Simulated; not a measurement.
# NaTiSi₂O₆: contact shifts fall as the crystal warms

NaTiSi₂O₆ (space group C2/c, No. 15). Each Ti ion has spin 1/2; the little of its spin density that sits at the other nuclei shifts their NMR lines. That density was computed with PBEsol (U = 3 eV on Ti), relaxed atoms and all moments parallel, and scaled down to the polarisation that a field gives above the ordering temperature, as S(S + 1)/(T − θ), with θ set to zero, which leaves the size of the shifts rough.

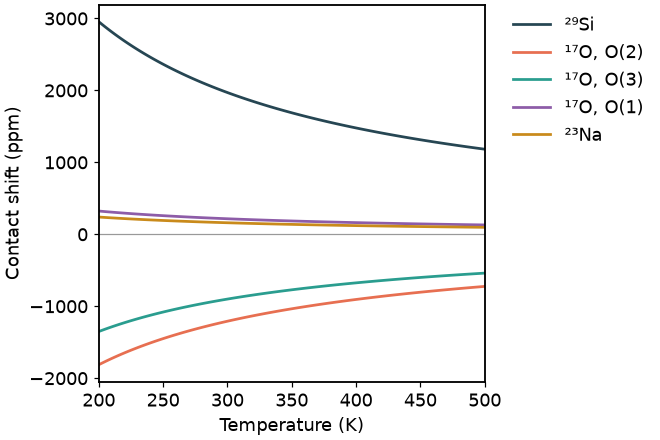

Of the nuclei drawn, Si shifts most, from 2680 ppm at 220 K to 1230 ppm at 480 K. Nearest Ti atoms: one at 1.97 Å from O(2); two at 2.09 Å from O(3); one at 3.39 Å from O(1). With θ = 0 each shift is proportional to 1/T, which is Curie's law; couplings between the moments change that. Where the shift is negative, as on O(2) and O(3), the spin density at the nucleus points against the moments. Ordinary chemical shifts hardly change with temperature, so such a plot tells the two apart. Orbital shifts and those from an anisotropic g aren't included. The moment is taken as spin alone, though Ti in this state can carry an orbital part.

The run (SCF and fields at the nuclei, PBEsol+U, spin-polarised, NaTiSi2O6, 20 atoms, k-mesh 4×4×5, cutoff 420 eV) took 31 s on 8 threads of Arm Neoverse V1, shared host.
